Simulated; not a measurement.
# Charge state +1 of H_i (bond centre, by O) in Li3VO4 (Pmn2_1), part 2 of 2

Wanted: the geometry of H_i (bond centre, by O) at charge +1 in Li3VO4 (Pmn2_1), and the states that it brings. We take a cell of 64 host atoms with 1 H put in.

Plane-wave PAW DFT, r2SCAN; relaxation and single points of a defect supercell at fixed charge in a uniform background.

So far: The starting structure; Relaxing the atoms, r2SCAN.

## Step 3: Single point on the relaxed structure

Level of this step: plane-wave PAW DFT, r2SCAN; single point of a charged defect supercell on the structure relaxed with r2SCAN.

This run also reports how far each state near the gap is spread.

qp1.point/input.yaml

```yaml
crystal:
  checkpoint: "../qp1.relax_smeared.run"
  host: checkpoint
total_charge: 1
basis:
  ecutwfc: 500
  xc_grid: 2
hamiltonian:
  xc: r2scan
kpoints:
  mp_grid: { grid: [1, 1, 1] }
scf:
  occupations: { method: fermi_dirac, width: 0.01 }
  max_iter: 100
output:
  forces: true
  eigenvalues: true
  charged_corrections:
    epsilon: [3.25, 3.13, 3.33]
    static_epsilon: [6.65, 6.29, 7.7]
    defect_position: [0.655632, 0.584557, 0.684134]
  eigenstates: { localisation: true }
  populations: true
  band_densities: [{ bands: [v1, v1] }, { bands: [c1, c1] }]
  write_density: true
  write_potential: true
  volumetric_format: npy
  elf: true
checkpoint:
  read: "../qp1.relax_smeared.run"
  write: "../qp1.point.run"
  compress: false
  write_wavefunctions: false
  write_every: 100000
```

Launch:

```sh
> dft run input.yaml --threads 4 --pin off --max-ram 7536MiB --backend cpu --events-out ev --progress --plain --runs-dir out
```

Numbers of over 12 decimals in the logs are rounded to 6 here.

The program printed:

```text
[...]
crystal.checkpoint: the structure is that of <dir>, a `relax` run, at its step 19: its result, under r2scan at a charge of 1 e; 65 atoms read, 0 with a starting moment; crystal.structure_sha256 for this input is
[...]
Crystal: 65 atoms, lattice volume = 669.959 Å³
Basis set: ecut = 500 eV, 16981 PW (Γ), exchange–correlation on 144×144×144 points (8 copies of the dense FFT grid, shifted against one another)
Bands: 249, of which v1, the nominal top of the filled ones, is band 184 counted from 1 (183 counted from 0)
Symmetry: 1 space group operations
[...]
k-points: 1
[...]
SCF iter   1: F=—  HF=-46555.740242 eV  |F-HF|=—  |Δ(HF+E_count)|=         —  Δρ=6.26e-7  dr2=2.97e-9  dr2_τ=1.48e-10  ethr=2.55e-12  ⟨swp⟩=3.0  Hψ=603  notcnv=0
[...]
SCF iter   2: F=-46555.740242 eV  HF=-46555.740242 eV  |F-HF|=3.49e-10  |Δ(HF+E_count)|=  8.44e-10  Δρ=4.15e-7  dr2=1.49e-9  dr2_τ=6.19e-11  ethr=1.00e-12  ⟨swp⟩=6.0  Hψ=956  notcnv=0
SCF 1 converged in 2 iterations: F = -46555.740242 eV  dr2 = 1.49e-9
[...]
SCF converged after 2 iterations
Free energy (F): -46555.740242 eV
[...]
Internal energy: -46555.740242 eV  (E = F + TS)
E sigma→0 (E₀):  -46555.740242 eV
Fermi energy:    4.692713 eV
[...]
--- Forces (eV/Å), atoms counted from 1 ---
  atom   1  Li     0.00195409    -0.00055946     0.00204221
  atom   2  Li     0.00034374     0.00036798     0.00084373
  [... 7 atoms left out ...]
  atom  10  Li    -0.00110710     0.00241134    -0.00202913
  [... 2 atoms left out ...]
  atom  13  Li    -0.00384958     0.00379199     0.00270419
  [... 10 atoms left out ...]
  atom  24  Li    -0.00176501     0.00092086    -0.00197379
  [... 7 atoms left out ...]
  atom  32  V     -0.00080536     0.00331591    -0.00784267
  [... 14 atoms left out ...]
  atom  47  O     -0.00362343     0.00127275    -0.00172115
  [... 4 atoms left out ...]
  atom  52  O     -0.00427456    -0.00006515    -0.00321855
  [... 3 atoms left out ...]
  atom  56  O     -0.00378809     0.00278757    -0.00035973
  [... 4 atoms left out ...]
  atom  61  O     -0.00374663     0.00013846     0.00300847
  [... 2 atoms left out ...]
  atom  64  O     -0.00176885     0.00406401     0.00804617
  atom  65  H      0.00159969    -0.00134590     0.00634949
  max |Σ_I F_I| component: 1.47e-3 eV/Å
[...]
F Makov-Payne    = n/a  (the rows are of the electrons' constant alone; dft place-levels tells what screens the charge)
[...]
--- Band table (eV) ---
[...]
--- Löwdin populations: 65 sites ---
  site symbol       q [e]
     0     Li      2.2446
     1     Li      2.2461
  [... 7 atoms left out ...]
     9     Li      2.2415
  [... 2 atoms left out ...]
    12     Li      2.2443
  [... 10 atoms left out ...]
    23     Li      2.2422
  [... 7 atoms left out ...]
    31      V     11.5379
  [... 14 atoms left out ...]
    46      O      6.7562
  [... 4 atoms left out ...]
    51      O      6.7741
  [... 3 atoms left out ...]
    55      O      6.7680
  [... 4 atoms left out ...]
    60      O      6.7610
  [... 2 atoms left out ...]
    63      O      6.8372
    64      H      0.6360
  spilling = 0.005707 (of n_electrons = 368.000000)
--- Band densities, each state counted as filled ---
  window                                       electrons  max residual (eV)  cut levels
  bands: [v1, v1]                               2.000000            9.1e-10           0
  bands: [c1, c1]                               2.000000             1.1e-5           0
```

The job ended after 4.5 s (4 threads of Intel Xeon Platinum 8488C (Sapphire Rapids), shared host; peak memory 1.2 GiB).

From eigenstates.tsv, first k-point; energies on the run's zero. The participation number counts the atoms that a state is spread over, of 65; bands count from 0.

| spin | band | energy (eV) | occupation | participation | largest share on | share |
| --- | --- | --- | --- | --- | --- | --- |
| both | 178 | 2.667 | 2.00 | 12.9 | O40 | 0.14 |
| both | 179 | 2.690 | 2.00 | 16.6 | O45 | 0.13 |
| both | 180 | 2.708 | 2.00 | 19.3 | O48 | 0.12 |
| both | 181 | 2.756 | 2.00 | 19.0 | O51 | 0.11 |
| both | 182 | 2.792 | 2.00 | 20.9 | O51 | 0.09 |
| both | 183 | 2.809 | 2.00 | 23.0 | O45 | 0.10 |
| both | 184 | 6.574 | 0.00 | 2.1 | V32 | 0.68 |
| both | 185 | 6.720 | 0.00 | 2.0 | V32 | 0.69 |
| both | 186 | 7.238 | 0.00 | 3.2 | V29 | 0.54 |
| both | 187 | 7.267 | 0.00 | 2.7 | V29 | 0.60 |
| both | 188 | 7.303 | 0.00 | 3.2 | V27 | 0.55 |

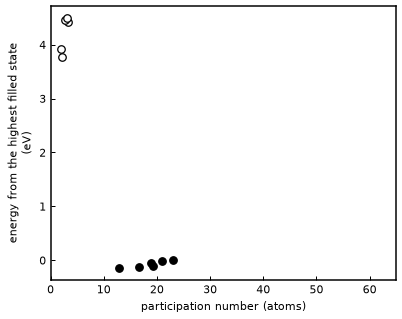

States next to the filling edge at the first k-point: energy against spread. Filled marks are occupied, open marks empty.

Under r2SCAN at the zone centre alone, the highest filled state is spread over 23 of 65 atoms, and the lowest empty one, 3.76 eV above it, is spread over 2 of 65 atoms.

Löwdin populations of the atoms near the centre, and their excess over far atoms of the same element, which can also hold differences between inequivalent host sites (the log counts sites from 0):

| atom | distance from the centre (Å) | electrons | excess |
| --- | --- | --- | --- |
| V32 | 0.90 | 11.538 | -0.031 |
| O52 | 0.96 | 6.774 | -0.074 |
| H65 | 1.65 | 0.636 | - |
| O61 | 2.14 | 6.761 | -0.087 |
| O56 | 2.14 | 6.768 | -0.080 |
| O47 | 2.18 | 6.756 | -0.092 |
| Li24 | 2.53 | 2.242 | -0.003 |
| Li10 | 2.62 | 2.242 | -0.003 |

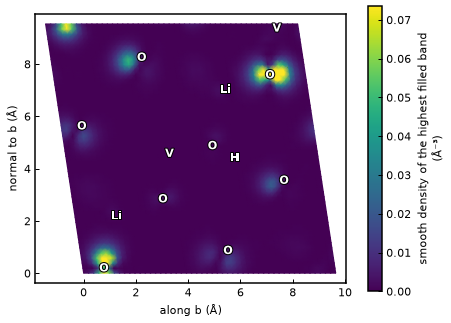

Smooth density of the highest filled band in the bc plane at fractional x = 0.656, through the centre, with atoms of Li and V and O and H within 0.45 Å of it.

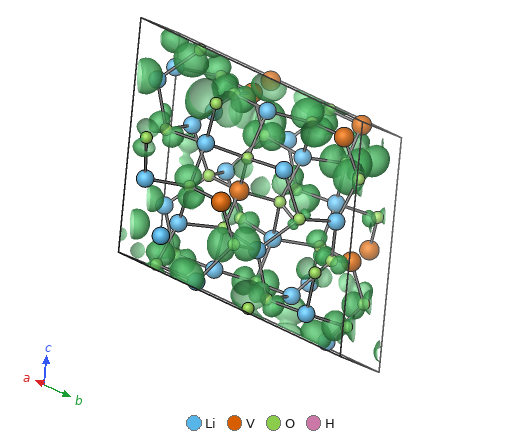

Surface of smooth density of the highest filled band = 0.012 Å⁻³, which holds about 70 % of the integral of its size. Bonds to atoms that aren't drawn are left out. H lies hidden behind other atoms in this view.

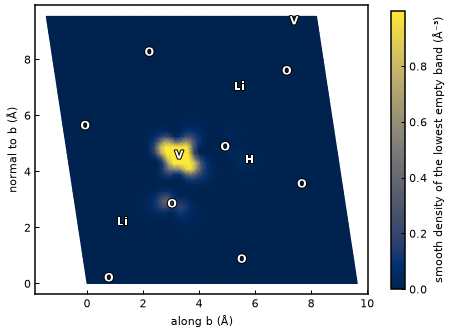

Smooth density of the lowest empty band in the bc plane at fractional x = 0.656, through the centre, with atoms of Li and V and O and H within 0.45 Å of it.

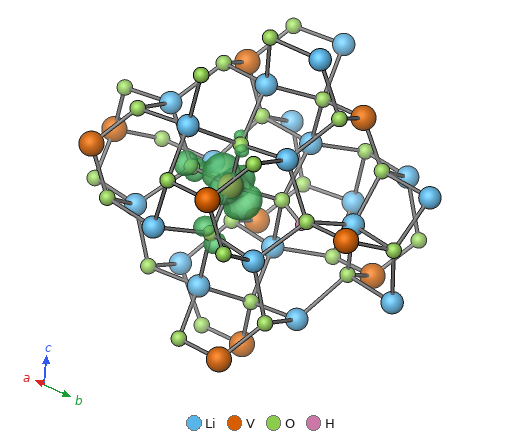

Surface of smooth density of the lowest empty band = 0.11 Å⁻³, which holds about 70 % of the integral of its size. Atoms within 5.5 Å of the centre are drawn.

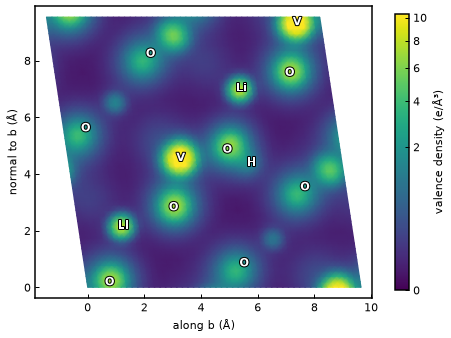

Valence density in the bc plane at fractional x = 0.656, through the centre, with atoms of Li and V and O and H within 0.45 Å of it. It is the smooth field of the valence electrons, not physical close to the nuclei. The colour scale is stretched toward low values.

From the caveats of place-levels on the r2SCAN run of this state at the zone centre alone, each cut to its opening words:

- charge +1: it parts from the run at its places by a charge that spreads by about 1.8 Å along one vector (1.3 Å or more is wide), by its potential at epsilon [3.25, 3.13, [...]
- charge +1: its only k-point is the zone centre, where a defect's energies can be off by tenths of an eV or more
- charge +1: its alignment with the host at atomic sites is doubtful: the mean over the far sites moves by -0.0778 eV from their farther parts to their nearer, more than [...]

## Step 4: What came out

```json
{
  "charge": "+1",
  "total moment": "none, the run has no spin polarisation",
  "energy gained in the first finished relaxation of this state as set up": "18.58 eV, from the start as set up",
  "largest displacement from the places given at the start": "1.64 Å",
  "neighbours of H65": "O 0.98, O 2.01, Li 2.05, Li 2.09, V 2.45, Li 2.67 Å",
  "highest filled state at the first k-point": "spread over 23 of 65 atoms",
  "lowest empty state at the first k-point": "3.76 eV above it, spread over 2 of 65 atoms"
}
```

**Reading.** At charge +1 the cell relaxes by 18.58 eV from its start (a figure that depends in part on that start) in its first finished relaxation; after the last one (r2SCAN) atoms stand up to 1.64 Å from the places given at the start; at the first k-point the highest filled state is spread over 23 of 65 atoms and the lowest empty one lies 3.76 eV above it. place-levels (r2SCAN) holds charge +1 at 0 μB. The energy fell by 18.577 eV from the randomly displaced start; against the sites as typed, H65 ends farthest off, by 1.64 Å, once the mean shift is taken out. H65 ends 1.65 Å from where it was put, so the defect's name tells the start alone. Against a neutral run at the same places, place-levels reads the difference in charge as wide (1.81 Å where it is widest against the cell, wide from 1.34 Å); the carrier so read can be that of either run. Keep in mind: sampling at the zone centre alone can move energies of charged and open-shell states by tenths of an eV or more in cells of this size; r2SCAN makes the gap too small and tends to spread out bound carriers.

[Logs are printed without paths, hosts, clocks, repeated set-up lines and the standing remarks that a program may print on its own settings, such as how far it seeks lower states.]

[Hosts, paths, dates, database ids (printed as entryN), source tags and the programs' standing remarks are cut or masked in the printed files.]

[A defect's name tells the site on which it was built; relaxed atoms can leave that site.]

[For some hosts the program warned that the k-mesh of the response run may be too coarse for force constants and the static dielectric constant; such warnings are not shown here.]
